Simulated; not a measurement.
# BH₅O₃Si: single points with varied inputs

How do the results and run time of BH₅O₃Si respond when the settings are drawn wide?

Program: an electronic-structure code, Gaussian basis. Level of theory: the settings change from run to run. These are calculated values, not measurements.

### 1 The relaxed structure

The geometry comes from an earlier relaxation with PBE0-D4 in a triple-zeta def2 set; it is a stationary point, not always the lowest conformer.

SMILES `OB(O)O[SiH3]`, 10 atoms, charge 0, spin multiplicity 1.

Atoms are counted from 1 here; the program's logs count them from 0.

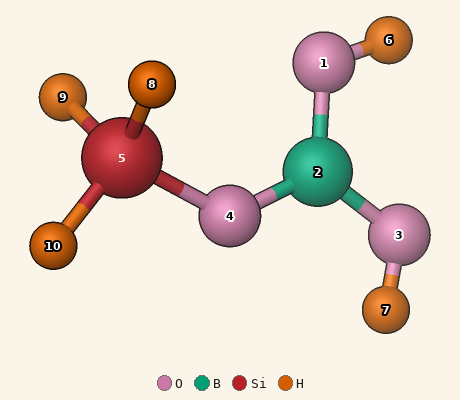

The structure; oxygen pink, boron teal, silicon red, hydrogen orange; atoms are numbered from 1 in the order of the file.

Geometry (Å):

```xyz
10
charge 0, multiplicity 1
O    -0.91099   -0.50807   -1.33816
B     0.36229   -0.19571   -0.95968
O     1.37631   -0.26298   -1.87221
O     0.60375    0.18056    0.32989
Si   -0.43467    0.33858    1.60571
H    -0.96980   -0.75847   -2.26266
H     2.22277   -0.02146   -1.49031
H    -1.47262    1.35817    1.31314
H    -1.08112   -0.96010    1.91887
H     0.38718    0.77848    2.75832
```

### 2 LC-wPBE/def2-TZVPD

Contents of in.yaml:

```yaml
crystal:
  periodic: [false, false, false]
  atoms:
    - {symbol: O, position_ang: [-0.910994, -0.508074, -1.338158]}
    - {symbol: B, position_ang: [0.362294, -0.195710, -0.959682]}
    - {symbol: O, position_ang: [1.376314, -0.262981, -1.872214]}
    - {symbol: O, position_ang: [0.603746, 0.180562, 0.329889]}
    - {symbol: Si, position_ang: [-0.434667, 0.338577, 1.605709]}
    - {symbol: H, position_ang: [-0.969803, -0.758467, -2.262659]}
    - {symbol: H, position_ang: [2.222768, -0.021458, -1.490314]}
    - {symbol: H, position_ang: [-1.472620, 1.358173, 1.313138]}
    - {symbol: H, position_ang: [-1.081120, -0.960103, 1.918867]}
    - {symbol: H, position_ang: [0.387181, 0.778482, 2.758324]}
basis:
  gaussian: {orbitals: def2-TZVPD}
hamiltonian: {xc: {name: LC-wPBE}}
output: {forces: true}
```

Command:

```console
$ dft run in.yaml --threads 4 --pin off --events-out ev --progress --plain --max-ram 10444MiB
```

Standard output:

```text
Functional definition: LC-wPBE
  name "LC-wPBE"
  cite "Vydrov & Scuseria, J. Chem. Phys. 125, 234109 (2006) doi:10.1063/1.2409292"
  cite "Heyd & Scuseria, J. Chem. Phys. 120, 7274 (2004) doi:10.1063/1.1668634"
  cite "Ernzerhof & Perdew, J. Chem. Phys. 109, 3313 (1998) doi:10.1063/1.476928"
  cite "Perdew, Burke & Ernzerhof, Phys. Rev. Lett. 77, 3865 (1996) doi:10.1103/PhysRevLett.77.3865"
  parent pbe
  parameter omega = 0.4/bohr
  exchange = pbe_x_sr(omega) + exact_x_lr(omega)
  correlation = pbe_c
1247 factors; their error is unknown
574 factors; integrals over basis functions are off by at most 2.3e-5 eV
mean field evaluation 1: about -14770.2891 eV, gradient 7.3e1 eV
mean field evaluation 2: about -14770.7140 eV, gradient 7.4e1 eV
mean field evaluation 4: about -14778.5756 eV, gradient 2.4e0 eV
mean field evaluation 8: about -14778.5662 eV, gradient 3.5e-2 eV
mean field evaluation 16: about -14778.5662 eV, gradient 1.9e-5 eV
mean field -14778.56617770 eV, -543.1022897587 hartree, gradient 1.9e-5 eV, S^2 0.000000; 0 other end points of the search recorded, 0 dependent functions left out
the calculation of the forces begins
reference -14778.56617771 eV, -543.1022897591 hartree; 24, 24 occupied and 221, 221 virtual orbitals, 1247 factors
Total energy: -14778.56617771 eV, -543.1022897591 hartree
Atom 0 at    -0.910994    -0.508074    -1.338158 Å, force    -0.037776    -0.010926    -0.018163 eV/Å
Atom 1 at     0.362294    -0.195710    -0.959682 Å, force    -0.002446     0.015039     0.059494 eV/Å
Atom 2 at     1.376314    -0.262981    -1.872214 Å, force     0.018816    -0.003441    -0.025134 eV/Å
Atom 3 at     0.603746     0.180562     0.329889 Å, force    -0.003853     0.002549     0.012260 eV/Å
Atom 4 at    -0.434667     0.338577     1.605709 Å, force    -0.034612     0.019613     0.097630 eV/Å
Atom 5 at    -0.969803    -0.758467    -2.262659 Å, force    -0.032785    -0.015207    -0.036715 eV/Å
Atom 6 at     2.222768    -0.021458    -1.490314 Å, force     0.044313     0.004913    -0.009959 eV/Å
Atom 7 at    -1.472620     1.358173     1.313138 Å, force     0.059142    -0.056209     0.004171 eV/Å
Atom 8 at    -1.081120    -0.960103     1.918867 Å, force     0.038386     0.066487    -0.028046 eV/Å
Atom 9 at     0.387181     0.778482     2.758324 Å, force    -0.049183    -0.022818    -0.055539 eV/Å
Dipole moment:     0.132584     0.003376    -0.072818 e Å
```

Run time: 3.5 s. Hardware: 4 threads of Arm Neoverse V1, shared host; peak memory 0.52 GiB.

Largest force 0.105 eV/Å, dipole 0.73 D.

### 3 wPBEh/cc-pVTZ

Options: multiplicity 3.

Edit in.yaml of step 2 so:

```diff
@@ -14,4 +14,5 @@
 basis:
-  gaussian: {orbitals: def2-TZVPD}
-hamiltonian: {xc: {name: LC-wPBE}}
+  gaussian: {orbitals: cc-pVTZ}
+magnetization: {spin_polarized: true, initial_magnetization: 2}
+hamiltonian: {xc: {name: wPBEh}}
 output: {forces: true}
```

Same command.

Standard output:

```text
Functional definition: wPBEh
  name "wPBEh"
  cite "Heyd, Scuseria & Ernzerhof, J. Chem. Phys. 118, 8207 (2003) doi:10.1063/1.1564060"
  cite "Krukau, Vydrov, Izmaylov & Scuseria, J. Chem. Phys. 125, 224106 (2006) doi:10.1063/1.2404663"
  cite "Heyd & Scuseria, J. Chem. Phys. 120, 7274 (2004) doi:10.1063/1.1668634"
  cite "Ernzerhof & Perdew, J. Chem. Phys. 109, 3313 (1998) doi:10.1063/1.476928"
  cite "Perdew, Burke & Ernzerhof, Phys. Rev. Lett. 77, 3865 (1996) doi:10.1103/PhysRevLett.77.3865"
  parent pbe
  parameter a = 0.25
  parameter omega = 0.11/bohr
  exchange = wpbe_x - a*pbe_x_sr(omega) + a*exact_x_sr(omega)
  correlation = pbe_c
1297 factors; their error is unknown
106 factors; integrals over basis functions are off by at most 8.2e-7 eV
mean field evaluation 1: about -14756.9456 eV, gradient 5.7e1 eV
mean field evaluation 2: about -14723.9324 eV, gradient 1.0e2 eV
mean field evaluation 4: about -14760.6578 eV, gradient 2.9e1 eV
mean field evaluation 8: about -14767.5721 eV, gradient 2.6e0 eV
mean field evaluation 16: about -14767.6350 eV, gradient 1.8e-2 eV
mean field evaluation 32: about -14767.6350 eV, gradient 6.2e-5 eV
mean field evaluation 64: about -14767.4376 eV, gradient 1.9e-1 eV
mean field -14767.63502560 eV, -542.7005773281 hartree, gradient 7.2e-6 eV, S^2 2.008541; 6 other end points of the search recorded, 0 dependent functions left out
the calculation of the forces begins
reference -14767.63507231 eV, -542.7005790448 hartree; 25, 23 occupied and 199, 201 virtual orbitals, 1297 factors
Total energy: -14767.63507231 eV, -542.7005790448 hartree
Atom 0 at    -0.910994    -0.508074    -1.338158 Å, force     0.235263     0.102273     0.240609 eV/Å
Atom 1 at     0.362294    -0.195710    -0.959682 Å, force    -0.580242    -0.556843    -1.766994 eV/Å
Atom 2 at     1.376314    -0.262981    -1.872214 Å, force    -0.093799     0.027491     0.165969 eV/Å
Atom 3 at     0.603746     0.180562     0.329889 Å, force     1.197408     0.152439    -0.176234 eV/Å
Atom 4 at    -0.434667     0.338577     1.605709 Å, force     0.469427     0.893426     3.078119 eV/Å
Atom 5 at    -0.969803    -0.758467    -2.262659 Å, force     0.008898    -0.044795    -0.176709 eV/Å
Atom 6 at     2.222768    -0.021458    -1.490314 Å, force     0.091053     0.023868     0.032777 eV/Å
Atom 7 at    -1.472620     1.358173     1.313138 Å, force    -0.834689     0.227969    -0.682670 eV/Å
Atom 8 at    -1.081120    -0.960103     1.918867 Å, force    -0.665905    -0.774720    -0.419077 eV/Å
Atom 9 at     0.387181     0.778482     2.758324 Å, force     0.172587    -0.051109    -0.295789 eV/Å
Dipole moment:     0.148463    -0.090824    -0.441605 e Å
```

Wall time 25 s (4 threads of Arm Neoverse V1, shared host); peak memory 1 GiB.

Largest force 3.239 eV/Å, dipole 2.28 D, ⟨S²⟩ 2.009.

### 4 wB97/cc-pVTZ-DK

Set apart from the defaults: a grid of angular degree 23, relativity set to scalar.

Edit in.yaml of step 3 so:

```diff
@@ -14,5 +14,4 @@
 basis:
-  gaussian: {orbitals: cc-pVTZ}
-magnetization: {spin_polarized: true, initial_magnetization: 2}
-hamiltonian: {xc: {name: wPBEh}}
+  gaussian: {orbitals: cc-pVTZ-DK, final_grid: {core_spheres: 8, valence_spheres: 7, degree: 23}}
+hamiltonian: {xc: {name: wB97}, pseudopotentials: {relativity: scalar}}
 output: {forces: true}
```

Launched as before.

Standard output:

```text
Functional definition: wB97
  name "wB97"
  cite "Chai & Head-Gordon, J. Chem. Phys. 128, 084106 (2008) doi:10.1063/1.2834918"
  cite "Becke, J. Chem. Phys. 107, 8554 (1997) doi:10.1063/1.475007"
  parameter omega = 0.4/bohr
  parameter cx1 = 1.13116
  parameter cx2 = -2.74915
  parameter cx3 = 12.0900
  parameter cx4 = -5.71642
  parameter css1 = -2.55352
  parameter css2 = 11.8926
  parameter css3 = -26.9452
  parameter css4 = 17.0927
  parameter cos1 = 3.99051
  parameter cos2 = -17.0066
  parameter cos3 = 1.07292
  parameter cos4 = 8.88211
  # The coefficients of nought are those of the uniform gas.
  exchange = spin_sum(e_x_unif_sr(omega)*poly(b97_u_x, 1, cx1, cx2, cx3, cx4)) + exact_x_lr(omega)
  correlation = spin_sum(e_c_pw_same_spin*poly(b97_u_same, 1, css1, css2, css3, css4))
      + integral(e_c_pw_opposite_spin*poly(b97_u_opposite, 1, cos1, cos2, cos3, cos4))
1283 factors; their error is unknown
405 factors; integrals over basis functions are off by at most 2.7e-5 eV
mean field evaluation 1: about -14797.0278 eV, gradient 6.9e1 eV
mean field evaluation 2: about -14798.0801 eV, gradient 6.7e1 eV
mean field evaluation 4: about -14804.4954 eV, gradient 2.2e0 eV
mean field evaluation 8: about -14804.4543 eV, gradient 3.6e-2 eV
mean field evaluation 16: about -14804.4543 eV, gradient 2.1e-5 eV
mean field -14804.45430356 eV, -544.0536608362 hartree, gradient 2.1e-5 eV, S^2 0.000000; 0 other end points of the search recorded, 0 dependent functions left out
the calculation of the forces begins
reference -14804.45429439 eV, -544.0536604992 hartree; 24, 24 occupied and 200, 200 virtual orbitals, 1283 factors
Total energy: -14804.45429439 eV, -544.0536604992 hartree
Relativity: scalar
Atom 0 at    -0.910994    -0.508074    -1.338158 Å, force    -0.391130    -0.103274    -0.144913 eV/Å
Atom 1 at     0.362294    -0.195710    -0.959682 Å, force     0.064477     0.022009     0.043091 eV/Å
Atom 2 at     1.376314    -0.262981    -1.872214 Å, force     0.321474    -0.010393    -0.247060 eV/Å
Atom 3 at     0.603746     0.180562     0.329889 Å, force     0.261096     0.060904     0.065616 eV/Å
Atom 4 at    -0.434667     0.338577     1.605709 Å, force    -0.221500     0.043184     0.308512 eV/Å
Atom 5 at    -0.969803    -0.758467    -2.262659 Å, force    -0.011960     0.006624     0.033746 eV/Å
Atom 6 at     2.222768    -0.021458    -1.490314 Å, force    -0.029151    -0.011102    -0.024103 eV/Å
Atom 7 at    -1.472620     1.358173     1.313138 Å, force     0.023269    -0.025908     0.000226 eV/Å
Atom 8 at    -1.081120    -0.960103     1.918867 Å, force     0.014006     0.028602    -0.014180 eV/Å
Atom 9 at     0.387181     0.778482     2.758324 Å, force    -0.030580    -0.010648    -0.020937 eV/Å
Dipole moment:     0.134249     0.000980    -0.083106 e Å
```

Run time: 2.2 s. Hardware: 4 threads of Arm Neoverse V1, shared host.

Largest force 0.430 eV/Å, dipole 0.76 D.

### 5 RPBE/aug-cc-pVTZ

Options: multiplicity 3, restricted open-shell orbitals, atoms shaken by 0.15 Å, D4 dispersion.

Contents of in.yaml:

```yaml
crystal:
  periodic: [false, false, false]
  atoms:
    - {symbol: O, position_ang: [-1.272325, -0.321347, -1.437688]}
    - {symbol: B, position_ang: [0.250094, -0.288890, -0.968314]}
    - {symbol: O, position_ang: [1.331680, -0.369433, -1.758664]}
    - {symbol: O, position_ang: [0.574228, 0.102253, 0.319868]}
    - {symbol: Si, position_ang: [-0.350725, 0.694925, 1.465325]}
    - {symbol: H, position_ang: [-0.802712, -0.708464, -2.440222]}
    - {symbol: H, position_ang: [2.050636, -0.088204, -1.340366]}
    - {symbol: H, position_ang: [-1.551725, 1.375959, 1.349854]}
    - {symbol: H, position_ang: [-1.345792, -0.647251, 1.888992]}
    - {symbol: H, position_ang: [0.582429, 0.680237, 2.618968]}
basis:
  gaussian: {orbitals: aug-cc-pVTZ}
magnetization: {spin_polarized: false, initial_magnetization: 2}
hamiltonian: {xc: {name: RPBE}, dispersion: d4}
```

Launched as before.

Standard output:

```text
Functional definition: RPBE
  name "RPBE"
  cite "Hammer, Hansen & Nørskov, Phys. Rev. B 59, 7413 (1999) doi:10.1103/PhysRevB.59.7413"
  cite "Perdew, Burke & Ernzerhof, Phys. Rev. Lett. 77, 3865 (1996) doi:10.1103/PhysRevLett.77.3865"
  parameter kappa = 0.804
  parameter beta = 0.06672455060314922
  exchange = rpbe_x(kappa = kappa, mu = beta*pi^2/3)
  correlation = pbe_c(beta = beta)
1546 factors; their error is unknown
mean field evaluation 1: about -14757.4726 eV, gradient 9.8e1 eV
mean field evaluation 2: about -14409.2853 eV, gradient 3.1e2 eV
mean field evaluation 4: about -14756.4444 eV, gradient 7.6e1 eV
mean field evaluation 8: about -14775.2879 eV, gradient 8.7e0 eV
mean field evaluation 16: about -14775.2775 eV, gradient 9.3e0 eV
mean field evaluation 32: about -14767.8997 eV, gradient 3.9e1 eV
mean field evaluation 64: about -14772.8491 eV, gradient 8.2e0 eV
mean field evaluation 96: about -14735.6242 eV, gradient 9.4e1 eV
mean field -14775.51677517 eV, -542.9902262825 hartree, gradient 1.3e-5 eV, S^2 2.000000; 8 other end points of the search recorded, 0 dependent functions left out
reference -14775.51687213 eV, -542.9902298458 hartree; 25, 23 occupied and 324, 326 virtual orbitals, 1546 factors
Total energy: -14776.20463395 eV, -543.0155046266 hartree
```

It took 29 s on 4 threads of Arm Neoverse V1, shared host; peak memory 1.1 GiB.

### 6 B3LYP5/ANO-RCC-VTZP

This run has atoms shaken by 0.08 Å, a grid of angular degree 47, a point charge of 2.00 e beside it, high accuracy.

Contents of in.yaml:

```yaml
crystal:
  periodic: [false, false, false]
  atoms:
    - {symbol: O, position_ang: [-1.004377, -0.500787, -1.263660]}
    - {symbol: B, position_ang: [0.437518, -0.173246, -1.071039]}
    - {symbol: O, position_ang: [1.369747, -0.212578, -1.824424]}
    - {symbol: O, position_ang: [0.672066, 0.133774, 0.290533]}
    - {symbol: Si, position_ang: [-0.449258, 0.409222, 1.664651]}
    - {symbol: H, position_ang: [-0.929080, -0.782243, -2.234937]}
    - {symbol: H, position_ang: [2.285040, -0.149339, -1.636538]}
    - {symbol: H, position_ang: [-1.427186, 1.373487, 1.302837]}
    - {symbol: H, position_ang: [-1.001191, -0.949907, 1.930176]}
    - {symbol: H, position_ang: [0.487699, 0.751146, 2.727621]}
basis:
  gaussian: {orbitals: ANO-RCC-VTZP, final_grid: {core_spheres: 20, valence_spheres: 16, degree: 47}, point_charges: [{charge: 2.00, position_ang: [5.887, 0.831, 0.086]}]}
hamiltonian: {xc: {name: B3LYP5}}
accuracy: high
output: {forces: true}
```

The command is unchanged.

Standard output:

```text
Functional definition: B3LYP5
  name "B3LYP5"
  cite "Stephens, Devlin, Chabalowski & Frisch, J. Phys. Chem. 98, 11623 (1994) doi:10.1021/j100096a001"
  cite "Becke, Phys. Rev. A 38, 3098 (1988) doi:10.1103/PhysRevA.38.3098"
  cite "Lee, Yang & Parr, Phys. Rev. B 37, 785 (1988) doi:10.1103/PhysRevB.37.785"
  cite "Vosko, Wilk & Nusair, Can. J. Phys. 58, 1200 (1980) doi:10.1139/p80-159"
  parameter a0 = 0.2
  parameter ax = 0.72
  parameter ac = 0.81
  exchange = (1 - a0 - ax)*slater_x + ax*b88_x + a0*exact_x
  correlation = (1 - ac)*vwn5_c + ac*lyp_c
4340 factors; integrals over basis functions are off by at most 3.4e-9 eV
mean field evaluation 1: about -14788.6521 eV, gradient 8.7e1 eV
mean field evaluation 2: about -14720.1747 eV, gradient 1.8e2 eV
mean field evaluation 4: about -14800.2598 eV, gradient 1.2e1 eV
mean field evaluation 8: about -14800.7565 eV, gradient 9.5e-1 eV
mean field evaluation 16: about -14800.7580 eV, gradient 8.4e-5 eV
mean field -14800.75802198 eV, -543.9178249938 hartree, gradient 8.4e-8 eV, S^2 0.000000; 0 other end points of the search recorded, 0 dependent functions left out
the calculation of the forces begins
reference -14800.75807428 eV, -543.9178269156 hartree; 24, 24 occupied and 200, 200 virtual orbitals, 4340 factors
Total energy: -14800.75807428 eV, -543.9178269156 hartree
Relativity: scalar
Atom 0 at    -1.004377    -0.500787    -1.263660 Å, force     4.242413     0.070461    -3.172602 eV/Å
Atom 1 at     0.437518    -0.173246    -1.071039 Å, force   -10.443281     0.156194     9.957496 eV/Å
Atom 2 at     1.369747    -0.212578    -1.824424 Å, force     6.564601    -0.775660    -8.247758 eV/Å
Atom 3 at     0.672066     0.133774     0.290533 Å, force    -0.496028     0.730354     0.762844 eV/Å
Atom 4 at    -0.449258     0.409222     1.664651 Å, force     1.707157    -2.278612    -1.914818 eV/Å
Atom 5 at    -0.929080    -0.782243    -2.234937 Å, force    -1.295228     0.332120     1.719575 eV/Å
Atom 6 at     2.285040    -0.149339    -1.636538 Å, force     0.379368     0.100968     0.463908 eV/Å
Atom 7 at    -1.427186     1.373487     1.302837 Å, force    -0.638102     0.846646    -0.123052 eV/Å
Atom 8 at    -1.001191    -0.949907     1.930176 Å, force    -0.098214     0.398218     0.107013 eV/Å
Atom 9 at     0.487699     0.751146     2.727621 Å, force     0.125532     0.386008     0.305010 eV/Å
Dipole moment:    -0.134754     0.002526    -0.147048 e Å
```

It took 3 min on 4 threads of Arm Neoverse V1, shared host; peak memory 1.9 GiB.

Largest force 14.430 eV/Å, dipole 0.96 D.

### 7 wB97/pcseg-2

This run has charge -1, multiplicity 2, restricted open-shell orbitals, a grid of angular degree 23.

Contents of in.yaml:

```yaml
crystal:
  periodic: [false, false, false]
  atoms:
    - {symbol: O, position_ang: [-0.910994, -0.508074, -1.338158]}
    - {symbol: B, position_ang: [0.362294, -0.195710, -0.959682]}
    - {symbol: O, position_ang: [1.376314, -0.262981, -1.872214]}
    - {symbol: O, position_ang: [0.603746, 0.180562, 0.329889]}
    - {symbol: Si, position_ang: [-0.434667, 0.338577, 1.605709]}
    - {symbol: H, position_ang: [-0.969803, -0.758467, -2.262659]}
    - {symbol: H, position_ang: [2.222768, -0.021458, -1.490314]}
    - {symbol: H, position_ang: [-1.472620, 1.358173, 1.313138]}
    - {symbol: H, position_ang: [-1.081120, -0.960103, 1.918867]}
    - {symbol: H, position_ang: [0.387181, 0.778482, 2.758324]}
basis:
  gaussian: {orbitals: pcseg-2, final_grid: {core_spheres: 8, valence_spheres: 7, degree: 23}}
total_charge: -1
magnetization: {spin_polarized: false, initial_magnetization: 1}
hamiltonian: {xc: {name: wB97}}
output: {forces: true}
```

Launched as before.

Standard output:

```text
Functional definition: wB97
  name "wB97"
  cite "Chai & Head-Gordon, J. Chem. Phys. 128, 084106 (2008) doi:10.1063/1.2834918"
  cite "Becke, J. Chem. Phys. 107, 8554 (1997) doi:10.1063/1.475007"
  parameter omega = 0.4/bohr
  parameter cx1 = 1.13116
  parameter cx2 = -2.74915
  parameter cx3 = 12.0900
  parameter cx4 = -5.71642
  parameter css1 = -2.55352
  parameter css2 = 11.8926
  parameter css3 = -26.9452
  parameter css4 = 17.0927
  parameter cos1 = 3.99051
  parameter cos2 = -17.0066
  parameter cos3 = 1.07292
  parameter cos4 = 8.88211
  # The coefficients of nought are those of the uniform gas.
  exchange = spin_sum(e_x_unif_sr(omega)*poly(b97_u_x, 1, cx1, cx2, cx3, cx4)) + exact_x_lr(omega)
  correlation = spin_sum(e_c_pw_same_spin*poly(b97_u_same, 1, css1, css2, css3, css4))
      + integral(e_c_pw_opposite_spin*poly(b97_u_opposite, 1, cos1, cos2, cos3, cos4))
1158 factors; their error is unknown
364 factors; integrals over basis functions are off by at most 6.2e-5 eV
mean field evaluation 1: about -14778.1597 eV, gradient 4.4e1 eV
mean field evaluation 2: about -14779.2711 eV, gradient 4.1e1 eV
mean field evaluation 4: about -14781.8072 eV, gradient 1.9e0 eV
mean field evaluation 8: about -14781.8207 eV, gradient 1.3e-1 eV
mean field evaluation 16: about -14781.7674 eV, gradient 7.9e-3 eV
mean field evaluation 32: about -14781.2610 eV, gradient 4.7e0 eV
mean field -14781.76739258 eV, -543.2199322355 hartree, gradient 2.7e-5 eV, S^2 0.750000; 6 other end points of the search recorded, 0 dependent functions left out
the calculation of the forces begins
reference -14781.76739230 eV, -543.2199322251 hartree; 25, 24 occupied and 199, 200 virtual orbitals, 1158 factors
Total energy: -14781.76739230 eV, -543.2199322251 hartree
Atom 0 at    -0.910994    -0.508074    -1.338158 Å, force    -0.797087    -0.137803    -0.015085 eV/Å
Atom 1 at     0.362294    -0.195710    -0.959682 Å, force     0.080367     0.181062     0.644012 eV/Å
Atom 2 at     1.376314    -0.262981    -1.872214 Å, force     0.203627    -0.204363    -0.916258 eV/Å
Atom 3 at     0.603746     0.180562     0.329889 Å, force     0.620004     0.059333    -0.171541 eV/Å
Atom 4 at    -0.434667     0.338577     1.605709 Å, force    -0.522372     0.057342     0.556333 eV/Å
Atom 5 at    -0.969803    -0.758467    -2.262659 Å, force     0.054913    -0.085776    -0.364651 eV/Å
Atom 6 at     2.222768    -0.021458    -1.490314 Å, force     0.255128     0.122487     0.305636 eV/Å
Atom 7 at    -1.472620     1.358173     1.313138 Å, force    -0.035299     0.070062    -0.066992 eV/Å
Atom 8 at    -1.081120    -0.960103     1.918867 Å, force    -0.006541    -0.100626    -0.022848 eV/Å
Atom 9 at     0.387181     0.778482     2.758324 Å, force     0.147261     0.038281     0.051394 eV/Å
Dipole moment:     0.063942    -0.080270    -0.349632 e Å
```

It took 9 s on 4 threads of Arm Neoverse V1, shared host; peak memory 0.69 GiB.

Largest force 0.961 eV/Å.

[end of part 1 of 2]
